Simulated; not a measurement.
## Ti$_{8}$O$_{19}$: geometry relaxation (part 3 of 3)

Ti$_{8}$O$_{19}$ (slab, 27 atoms in the cell); DFT PBE+D3(BJ), scalar-relativistic, plane waves, PAW, no spin polarisation; cutoff 420 eV, 2×3×1 k-mesh, Gaussian smearing of 0.05 eV. The structure derives from an entry of the Crystallography Open Database. The input holds or restrains some coordinates. It belongs to a series of runs on one base structure; here: 1 O3 a cell, upright, over a bridge O-Ti site.

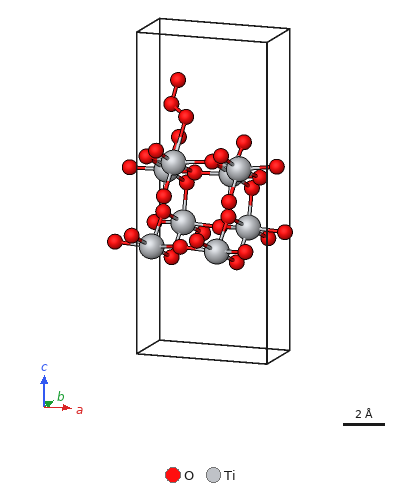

**Figure 1.** The geometry at step 11 of the log (ball-and-stick view of the cell of the calculation, with the vacuum cut short, seen slightly off an axis; bonded neighbours outside the cell are drawn too).

## Output, continued
```
  k-point 2: bands = ["-59.2793", "-59.2700", "-59.1578", "-59.1523", "-59.0605", "-58.9874", "-58.8366", "-58.8303", "-35.6566", "-35.6485", "-35.6363", "-35.6254", "-35.5618", "-35.5547", "-35.4814", "-35.4751", "-35.4599", "-35.4503", "-35.4097", "-35.4077", "-35.3893", "-35.3867", "-35.2720", "-35.2296", "-35.1910", "-35.1657", "-35.1298", "-35.1245", "-35.1120", "-35.1085", "-35.0352", "-35.0328", "-30.5800", "-23.7181", "-19.9700", "-19.8887", "-19.6057", "-19.5901", "-19.3568", "-19.2805", "-19.0279", "-19.0228", "-19.0009", "-18.9924", "-18.8134", "-18.7921", "-18.6000", "-18.5779", "-17.7394", "-17.7323", "-15.8559", "-11.1983", "-11.0189", "-10.7433", "-7.2601", "-7.2593", "-7.0809", "-7.0682", "-6.9500", "-6.8806", "-6.8193", "-6.7423", "-6.4164", "-6.4076", "-6.3041", "-6.2929", "-6.0137", "-6.0067", "-5.8586", "-5.8400", "-5.6459", "-5.5698", "-5.5374", "-5.3206", "-5.2668", "-5.2249", "-5.2065", "-5.1783", "-5.1358", "-5.1037", "-5.0506", "-4.9988", "-4.9706", "-4.7080", "-4.6140", "-4.5916", "-4.5045", "-4.4585", "-4.3610", "-4.3009", "-4.2079", "-3.9766", "-3.9267", "-3.7021", "-3.6657", "-3.5417", "-3.5398", "-3.4119", "-3.3980", "-3.2367", "-3.2166", "-2.8474", "-2.8393", "-2.6802", "-2.6745", "-2.3963", "0.0948", "0.1057", "0.3170", "0.3295", "0.3762", "0.3960", "0.4694", "0.4855", "0.5046", "0.5338", "0.6237", "0.6782", "0.8372", "0.8713", "0.9321", "0.9588", "1.0154", "1.0170", "1.1644", "1.1969", "1.4424", "1.4457", "1.5938", "1.6540", "1.7315", "1.7718"]
  k-point 3: bands = ["-59.2790", "-59.2696", "-59.1563", "-59.1494", "-59.0634", "-58.9891", "-58.8370", "-58.8307", "-35.6390", "-35.6340", "-35.6238", "-35.5894", "-35.5614", "-35.5536", "-35.4753", "-35.4704", "-35.4594", "-35.4544", "-35.4242", "-35.4056", "-35.3957", "-35.3841", "-35.2767", "-35.2490", "-35.2062", "-35.1784", "-35.1285", "-35.1226", "-35.1190", "-35.1127", "-35.0494", "-35.0377", "-30.5798", "-23.7188", "-19.9032", "-19.7315", "-19.5745", "-19.5048", "-19.4315", "-19.3296", "-19.0317", "-19.0251", "-18.9975", "-18.9885", "-18.9052", "-18.8276", "-18.6580", "-18.6025", "-17.7688", "-17.7439", "-15.8523", "-11.1975", "-11.0248", "-10.7453", "-7.2759", "-7.2663", "-7.1706", "-7.1073", "-6.9779", "-6.8836", "-6.8004", "-6.7148", "-6.4003", "-6.2565", "-6.2293", "-6.1621", "-6.0581", "-6.0132", "-5.8698", "-5.7935", "-5.6567", "-5.6351", "-5.4925", "-5.3932", "-5.3210", "-5.2576", "-5.2147", "-5.1770", "-5.1239", "-5.0710", "-5.0565", "-5.0028", "-4.9573", "-4.7296", "-4.6707", "-4.6160", "-4.4748", "-4.3891", "-4.2696", "-4.2240", "-4.1009", "-4.0335", "-3.9760", "-3.8027", "-3.6835", "-3.5237", "-3.4917", "-3.4448", "-3.3499", "-3.2461", "-3.2180", "-2.9484", "-2.8370", "-2.6761", "-2.6447", "-2.4247", "0.0659", "0.0767", "0.2148", "0.3183", "0.3672", "0.4219", "0.4963", "0.5020", "0.5349", "0.6009", "0.6364", "0.7067", "0.7743", "0.8631", "0.9103", "0.9532", "1.0178", "1.0343", "1.1805", "1.1953", "1.3736", "1.4159", "1.5225", "1.6246", "1.7715", "1.8372"]
--- Relaxed structure (16 steps of the walk, 16 accepted, 0 SCFs on fresh bases) ---
  F+E_penalty+E_count = -30803.79219749 eV   max|allowed force component| = 3.168e-2 eV/Å
  atoms:
    - { symbol: O, position: [0.1576574046, 0.6306296184, 0.3063331646] }
    - { symbol: O, position: [0.6576574046, 0.6306296184, 0.3063331646] }
    - { symbol: Ti, position: [0.0676917461, 0.2707669844999999, 0.33439634460000006] }
    - { symbol: Ti, position: [0.5676917460999998, 0.2707669844999999, 0.33439634460000006] }
    - { symbol: O, position: [0.2995803411, 0.1983213645, 0.3400458739] }
    - { symbol: O, position: [0.7995803411, 0.1983213645, 0.3400458739] }
    - { symbol: O, position: [0.47772608769999997, 0.9109043507, 0.3624595246] }
    - { symbol: O, position: [0.9777260877, 0.9109043507, 0.3624595246] }
    - { symbol: Ti, position: [0.20961468269999997, 0.8384587306999999, 0.3681090538] }
    - { symbol: Ti, position: [0.7096146827, 0.8384587306999999, 0.3681090538] }
    - { symbol: O, position: [0.1196490242, 0.4785960968, 0.39617223380000005] }
    - { symbol: O, position: [0.6196490241999999, 0.4785960968, 0.39617223380000005] }
    - { symbol: O, position: [0.22459209468595553, 0.9037958562198815, 0.44257200524109647] }
    - { symbol: O, position: [0.726779265190478, 0.9023225036910509, 0.441713463003555] }
    - { symbol: Ti, position: [0.13466148236640946, 0.5373424570598746, 0.47478486571466666] }
    - { symbol: Ti, position: [0.6336313262313317, 0.5336717027093021, 0.47561929177608436] }
    - { symbol: O, position: [0.36433344716295557, 0.45845942448001054, 0.47586063940041373] }
    - { symbol: O, position: [0.8655538375003169, 0.4610254068837302, 0.47596553970717903] }
    - { symbol: O, position: [0.5470612767491796, 0.1806823087224385, 0.5072498197640728] }
    - { symbol: O, position: [0.04381827204143921, 0.1812051427156099, 0.5080600751088181] }
    - { symbol: Ti, position: [0.26863259506477305, 0.07918315156214173, 0.502796318692753] }
    - { symbol: Ti, position: [0.7699467225892717, 0.07777361427224556, 0.5002301443427174] }
    - { symbol: O, position: [0.19085642222952207, 0.7562186132068901, 0.5321351822899982] }
    - { symbol: O, position: [0.6888014236890079, 0.7605574547030346, 0.53171358309951] }
    - { symbol: O, position: [0.2780787624869289, 0.4848684039178772, 0.6478823923364639] }
    - { symbol: O, position: [0.2344683947390592, 0.3808659792080199, 0.6049010607785278] }
    - { symbol: O, position: [0.3388776672952041, 0.25236241530400844, 0.5873492715443094] }
```

## Trajectory as extended XYZ (Å, eV, eV/Å), 4 of the 16 frames kept, from step=1 to step=16
```
27
Lattice="7.5747 0.0000 0.0000 -1.8937 5.1467 0.0000 0.0000 0.0000 26.1154" Properties=species:S:1:pos:R:3:forces:R:3 step=1 energy=-30803.14630
O     0.0000    3.2456    8.0000    0.0008  -1.5428   1.0978
O     3.7874    3.2456    8.0000    0.0005  -1.5441   1.0950
Ti    0.0000    1.3935    8.7329   -0.0013   4.0748   2.0660
Ti    3.7874    1.3935    8.7329    0.0005   4.0817   2.0685
O     1.8937    1.0207    8.8804   -0.0017   0.1987  -1.0909
O     5.6811    1.0207    8.8804    0.0017   0.2000  -1.0920
O     1.8937    4.6881    9.4658   -0.0030   0.3151   0.0855
O     5.6811    4.6881    9.4658    0.0033   0.3164   0.0849
Ti    0.0000    4.3153    9.6133    0.0004  -2.3075  -2.3849
Ti    3.7874    4.3153    9.6133   -0.0005  -2.3067  -2.3691
O     0.0000    2.4632   10.3462   -0.0018  -0.7398   0.2280
O     3.7874    2.4632   10.3462    0.0005  -0.7463   0.2141
O     0.0002    4.6561   11.5446   -0.0001  -0.0083   0.0227
O     3.7876    4.6561   11.5446   -0.0028  -0.0004  -0.0092
Ti   -0.0001    2.7643   12.4287   -0.0244  -0.0796  -0.1640
Ti    3.7873    2.7643   12.4287   -0.0146   0.0053   0.0404
O     1.8937    2.3827   12.4472   -0.0358  -0.0126  -0.0530
O     5.6810    2.3827   12.4472    0.0390   0.0010  -0.0122
O     3.7874    0.9471   13.2779   -0.0024  -0.0188  -0.0226
O     0.0000    0.9471   13.2779   -0.1636  -0.1888  -0.3484
Ti    1.8938    0.4102   13.0762    0.0488   0.2116   0.0764
Ti    5.6812    0.4102   13.0762   -0.0206   0.0003   0.0180
O    -0.0002    3.9302   13.8939   -0.1380   0.2529  -0.1773
O     3.7872    3.9302   13.8939    0.0149  -0.0053  -0.0288
O     0.9157    2.1707   17.5914   -0.6357   0.0205  -1.9281
O     0.2855    2.1809   16.3862   -0.0187  -0.0330   2.5177
O     0.9468    2.1702   15.3439    0.9523  -0.1458   0.0664
27
Lattice="7.5747 0.0000 0.0000 -1.8937 5.1467 0.0000 0.0000 0.0000 26.1154" Properties=species:S:1:pos:R:3:forces:R:3 step=6 energy=-30803.57408
O     0.0000    3.2456    8.0000   -0.0008  -1.5668   1.0880
O     3.7874    3.2456    8.0000   -0.0031  -1.5518   1.0829
Ti    0.0000    1.3935    8.7329   -0.0040   4.0543   2.0280
Ti    3.7874    1.3935    8.7329   -0.0053   4.0788   2.0793
O     1.8937    1.0207    8.8804   -0.0231   0.2015  -1.0988
O     5.6811    1.0207    8.8804    0.0222   0.2088  -1.0939
O     1.8937    4.6881    9.4658   -0.0320   0.3172   0.0405
O     5.6811    4.6881    9.4658   -0.0179   0.3163   0.1004
Ti    0.0000    4.3153    9.6133    0.0338  -2.2311  -2.3497
Ti    3.7874    4.3153    9.6133   -0.0118  -2.3186  -2.4303
O     0.0000    2.4632   10.3462   -0.0483  -0.7073   0.2124
O     3.7874    2.4632   10.3462   -0.0326  -0.7446   0.1966
O    -0.0002    4.6680   11.5410   -0.0023  -0.0291  -0.0014
O     3.7522    4.6570   11.5378   -0.0196  -0.0052  -0.0034
Ti   -0.0267    2.7715   12.4106    0.0280   0.0271   0.0149
Ti    3.7624    2.7724   12.4279   -0.0344  -0.0176  -0.0043
O     1.8683    2.3887   12.4414    0.0159   0.0291  -0.0110
O     5.6549    2.3941   12.4361   -0.0173  -0.0091   0.0033
O     3.7609    0.9577   13.2794    0.0412   0.0091   0.0100
O    -0.0364    0.9372   13.2153   -0.0080   0.0598   0.1086
Ti    1.8671    0.4240   13.0773   -0.0288   0.0325   0.1268
Ti    5.6500    0.4193   13.0618    0.0006   0.0126  -0.0074
O    -0.0417    3.9379   13.8865    0.0168  -0.0740   0.0373
O     3.7666    3.9422   13.8895   -0.0065  -0.0066   0.0240
O     0.8828    2.2331   17.7188   -0.1777  -0.1908  -0.8505
O     0.6593    1.8828   16.5032    0.6746   0.1273   0.3101
O     1.6808    1.8121   15.7139   -0.3593  -0.0202   0.3929
27
Lattice="7.5747 0.0000 0.0000 -1.8937 5.1467 0.0000 0.0000 0.0000 26.1154" Properties=species:S:1:pos:R:3:forces:R:3 step=11 energy=-30803.78586
O     0.0000    3.2456    8.0000   -0.0022  -1.5622   1.0469
O     3.7874    3.2456    8.0000    0.0021  -1.5629   1.0319
Ti    0.0000    1.3935    8.7329    0.0108   4.0072   2.0767
Ti    3.7874    1.3935    8.7329   -0.0060   4.0456   2.1264
O     1.8937    1.0207    8.8804   -0.0186   0.2188  -1.1204
O     5.6811    1.0207    8.8804    0.0120   0.2269  -1.1115
O     1.8937    4.6881    9.4658   -0.0091   0.3106   0.0351
O     5.6811    4.6881    9.4658    0.0116   0.3212   0.0311
Ti    0.0000    4.3153    9.6133    0.0027  -2.1351  -1.9625
Ti    3.7874    4.3153    9.6133   -0.0072  -2.2698  -2.3171
O     0.0000    2.4632   10.3462    0.0050  -0.7901   0.0407
O     3.7874    2.4632   10.3462    0.0031  -0.8030   0.0682
O    -0.0014    4.6562   11.5541   -0.0125  -0.0276   0.0358
O     3.7879    4.6484   11.5317    0.0190  -0.0176   0.0123
Ti    0.0013    2.7665   12.4004    0.0343   0.0129  -0.0333
Ti    3.7884    2.7500   12.4241   -0.0219  -0.0005  -0.0335
O     1.8957    2.3624   12.4236   -0.0181  -0.0185   0.0107
O     5.6850    2.3799   12.4271   -0.0006   0.0018   0.0215
O     3.8045    0.9346   13.2451   -0.0071  -0.0066   0.0160
O    -0.0109    0.9331   13.2484    0.0291  -0.0289   0.0260
Ti    1.8914    0.4082   13.1279    0.0198   0.0185   0.0151
Ti    5.6875    0.4045   13.0588   -0.0487   0.0002  -0.0110
O     0.0221    3.8910   13.8983   -0.0309   0.0282  -0.0320
O     3.7790    3.9203   13.8839    0.0215   0.0129   0.0088
O     0.9822    2.2745   16.9635    0.0272  -0.0336  -0.0692
O     0.9137    1.7627   15.8234    0.1033   0.0048  -0.0097
O     2.0423    1.3282   15.3067   -0.1216   0.0468   0.0945
27
Lattice="7.5747 0.0000 0.0000 -1.8937 5.1467 0.0000 0.0000 0.0000 26.1154" Properties=species:S:1:pos:R:3:forces:R:3 step=16 energy=-30803.79220
O     0.0000    3.2456    8.0000   -0.0017  -1.5584   1.0640
O     3.7874    3.2456    8.0000    0.0024  -1.5633   1.0514
Ti    0.0000    1.3935    8.7329    0.0086   4.0126   2.0653
Ti    3.7874    1.3935    8.7329   -0.0064   4.0545   2.1040
O     1.8937    1.0207    8.8804   -0.0130   0.2127  -1.1113
O     5.6811    1.0207    8.8804    0.0084   0.2203  -1.1034
O     1.8937    4.6881    9.4658   -0.0082   0.3122   0.0628
O     5.6811    4.6881    9.4658    0.0087   0.3267   0.0281
Ti    0.0000    4.3153    9.6133   -0.0080  -2.1445  -1.9746
Ti    3.7874    4.3153    9.6133    0.0032  -2.2706  -2.3256
O     0.0000    2.4632   10.3462    0.0018  -0.7974   0.0555
O     3.7874    2.4632   10.3462   -0.0042  -0.8085   0.0865
O    -0.0103    4.6515   11.5579    0.0051   0.0053   0.0010
O     3.7965    4.6439   11.5355   -0.0005   0.0014  -0.0028
Ti    0.0025    2.7655   12.3992    0.0024   0.0001  -0.0026
Ti    3.7890    2.7466   12.4210   -0.0112   0.0012  -0.0082
O     1.8916    2.3595   12.4273    0.0070  -0.0010  -0.0015
O     5.6833    2.3727   12.4300   -0.0007  -0.0010   0.0050
O     3.8017    0.9299   13.2470    0.0001  -0.0052  -0.0012
O    -0.0112    0.9326   13.2682   -0.0039   0.0031  -0.0001
Ti    1.8849    0.4075   13.1307   -0.0030   0.0020   0.0024
Ti    5.6849    0.4003   13.0637    0.0052   0.0042   0.0032
O     0.0136    3.8920   13.8969    0.0050  -0.0041   0.0061
O     3.7772    3.9143   13.8859   -0.0015   0.0016   0.0014
O     1.1882    2.4954   16.9197    0.0139  -0.0087  -0.0113
O     1.0548    1.9602   15.7972    0.0219  -0.0182  -0.0153
O     2.0890    1.2988   15.3388   -0.0317   0.0230   0.0211
```

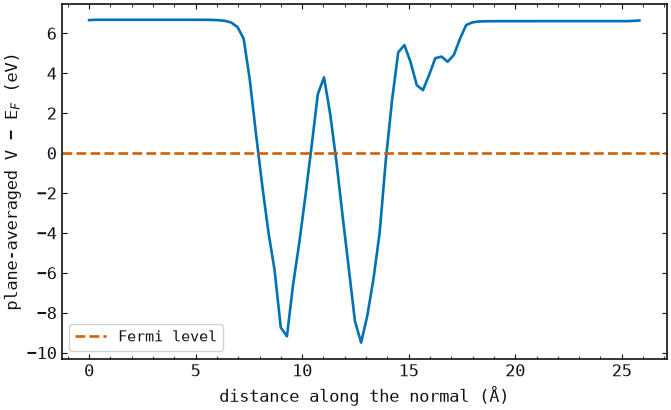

**Figure 2.** Plane average of the electrostatic potential energy of an electron across the cell, from the Fermi level. The vacuum level lies 6.61 eV above the Fermi level on the upper side and 6.68 eV on the lower.

## Summary

```csv
quantity,value
outcome,converged under the restraints of the input
electrons treated,210
free energy,−30803.7922 eV
"vacuum level above the Fermi level, top face",6.61 eV
"vacuum level above the Fermi level, bottom face",6.68 eV
Fermi energy,−2.502 eV
gap on the k-point mesh,0.13 eV
final volume,1018.10 Å³
vacuum level above the Fermi level (upper face),6.61 eV
"largest force (length of the vector) at the end, held atoms and coordinates included",4.568 eV/Å
wall time,2.8 min (CPU time 21 min)
peak memory,2.3 GiB
```

## Notes

The electronic state found may not be the lowest one.

Hardware used: 8 threads of Arm Neoverse V2. The host was shared with other jobs. The program was a development build.
